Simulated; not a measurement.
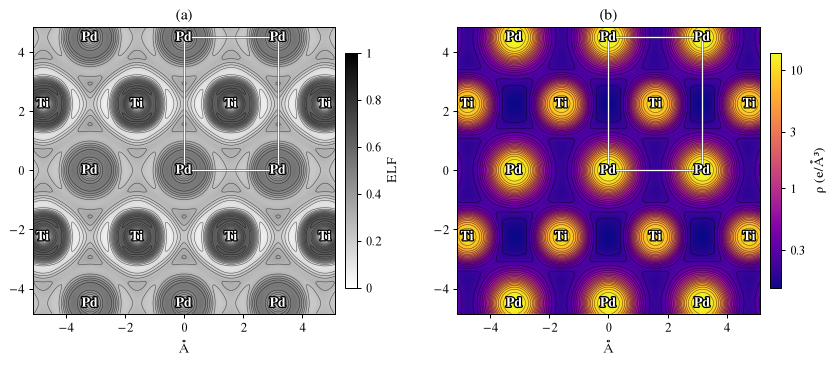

The picture shows: TiPd. (a) electron localisation function; (b) valence pseudo-density on the (011) plane of the conventional cell.

Space group Pm-3m.

All numbers below come from Kohn-Sham DFT of a periodic cell, PBE, built-in PAW.

Core electrons are frozen (PAW), and the valence fields are smoothed inside the atomic spheres.

What do the fields say about this system?

Answer. The section cuts through Pd and Ti sites. Ti–Pd (2.75 Å): the density is about 0.27 e/Å³ at the midpoint; the ELF is about 0.25 at the midpoint (no localised pair shows between them). Between the atoms the lowest density in this plane is 0.14 e/Å³. The features right at Pd and Ti lie inside the PAW spheres, where the map follows smoothed inner orbitals and isn't to be read closely.

A run of the PBE single point behind this (2 atoms in its input) took 0.37 s of wall time on 2 threads of AMD EPYC 9R45 (Zen 5), with a peak memory of 0.38 GiB. The host was shared with other jobs. The program was a development build.
